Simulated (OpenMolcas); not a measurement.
## Run report: Pr⁴⁺, multiconfigurational calculation

Pr⁴⁺, among 6 point charges of −1 e at 2.69 Å, tetragonal octahedron (D4h), axial distortion 0.88, whose field is part of the energies. Computed at this level: state-averaged SS-CASPT2, IPEA shift 0.25, imaginary shift 0.1 hartree, closed shells 5s 5p correlated, active space 1 electron in the shell 4f, basis ANO-RCC-VTZP, DKH2 scalar Hamiltonian, spin-orbit coupling by RASSI with atomic mean-field integrals (OpenMolcas).

The program's output (extracts):
```
--- CASPT2 ---
Orbital specifications:
      -----------------------

      Symmetry species                           1   2
                                                ag  au
      Frozen orbitals                           14   9
      Inactive orbitals                          1   3
      Active orbitals                            0   7
      Secondary orbitals                        36  34
      Deleted orbitals                           0   0
      Number of basis functions                 51  53
Type of calculation                        SS-CASPT2
      Fock operator                              state-specific
      IPEA shift                                 0.25
      Real shift                                 0.00
      Imaginary shift                            0.10
      The input orbitals will be transformed to quasi-canonical
Reference energy:       -9232.0511505381
      E2 (Non-variational):      -0.2093322594
      Shift correction:          -0.0001451311
      E2 (Variational):          -0.2094773905
      Total energy:           -9232.2606279287
      Residual norm:              0.0000007340
      Reference weight:           0.95077
      Contributions to the CASPT2 correlation energy
      Active & Virtual Only:         -0.0000000419
      One Inactive Excited:          -0.0312089712
      Two Inactive Excited:          -0.1781232463
Reference energy:       -9232.0511505381
      E2 (Non-variational):      -0.2093322285
      Shift correction:          -0.0001451308
      E2 (Variational):          -0.2094773593
      Total energy:           -9232.2606278974
      Residual norm:              0.0000007340
      Reference weight:           0.95077
      Contributions to the CASPT2 correlation energy
      Active & Virtual Only:         -0.0000000419
      One Inactive Excited:          -0.0312089392
      Two Inactive Excited:          -0.1781232474
::    CASPT2 Root  1     Total energy:  -9232.26062793
::    CASPT2 Root  2     Total energy:  -9232.26062790
::    CASPT2 Root  3     Total energy:  -9232.25992662
::    CASPT2 Root  4     Total energy:  -9232.25932638
::    CASPT2 Root  5     Total energy:  -9232.25865339
::    CASPT2 Root  6     Total energy:  -9232.25865340
::    CASPT2 Root  7     Total energy:  -9232.25709138
```

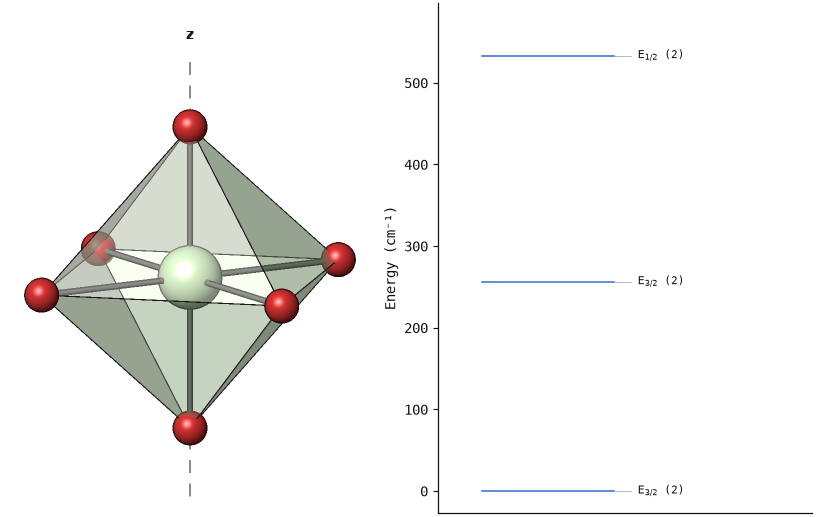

**Figure 1.** Pr⁴⁺ (4f) among 6 point charges of −1 e at 2.69 Å, arranged as: tetragonal octahedron (D4h), axial distortion 0.88, with its levels. Labels give the representation in O, Td, D4 or D3 as the site allows (double group for half-integer spin) where it could be assigned and, in brackets, the degeneracy; spin-free states, where drawn, share the zero of the spin-orbit levels. The ground level is E₃/₂, a Kramers doublet, 100 % from states of spin multiplicity 2, effective J = 2.50, with |mJ| = 5/2 the largest share (96 %). Its principal g values are 0.72, 0.72 and 4.01, easy-axis. The next level lies at 256 cm⁻¹ (E₃/₂). The lowest J multiplet spreads over 533 cm⁻¹.

The input:
```
&GATEWAY
Coord
1

Pr 0.0 0.0 0.0
Basis=ANO-RCC-VTZP
Group=XYZ
NoMove
AngMom=0.0 0.0 0.0
AMFI
XField
3 Angstrom 0
2.690000 0.000000 0.000000 -1.000000
0.000000 2.690000 0.000000 -1.000000
0.000000 0.000000 2.367200 -1.000000
&SEWARD
&RASSCF
FileOrb=start.orb
Symmetry=2
Spin=2
nActEl=1 0 0
Inactive=15 12
Ras2=0 7
CIRoot=7 7 1
SDav=7
CIMx=300
Iter=120 100
PrWF=0.3
OrbListing=Nothing
MaxOrb=0
>>> COPY $Project.JobIph JOB001
&RASSI
NrOfJobIphs=1 7
1 2 3 4 5 6 7
IphNames
JOB001
EJob
SpinOrbit
DIPRint=1.0
SOCoupling=1000.0
Subsets=2
Property=9
'ANGMOM' 1 'ANGMOM' 2 'ANGMOM' 3 'MLTPL  1' 1 'MLTPL  1' 2 'MLTPL  1' 3
'AMFI' 1 'AMFI' 2 'AMFI' 3
SOProperty=3
'ANGMOM' 1 'ANGMOM' 2 'ANGMOM' 3
>>> COPY JOB001 $Project.JobIph
&CASPT2
Multistate=7 1 2 3 4 5 6 7
NoMult
Frozen=14 9
IPEA=0.25
Imaginary=0.1
MaxIter=60
WThr=0.0 0.3 0.05
PrWF=0.5
NoMix
```

The file start.orb holds starting orbitals from an earlier step. A driver script formed the levels outside the program, from RASSI's spin-orbit matrix and the CASPT2 energies (for multi-state variants, the effective Hamiltonian), averaged over the components of each term or state. The log and the time are those of the CASPT2 step.

Launched with:
```bash
OMP_NUM_THREADS=1 MOLCAS_MEM=2252 MOLCAS_PROJECT=a pymolcas a.inp > a.log  # once for each step of the input, in one work folder
```

Results in brief:

```
                                 quantity                                                                 value
                                  outcome                                                             converged
      energy of the lowest spin-free term                                                   −9232.26063 hartree
    energy of the lowest spin-orbit level                                                   −9232.26879 hartree
                CASPT2 correlation energy                                                       −0.2095 hartree
largest spread among components of a term                                                              0.0 cm⁻¹
                  lowest reference weight                                                                 0.951
                                 hardware  1 thread of Arm Neoverse V2, 24 GiB of memory available, shared host
                                wall time                                                                 2.5 s
```

Remarks:

Caveats: point charges have no covalency.
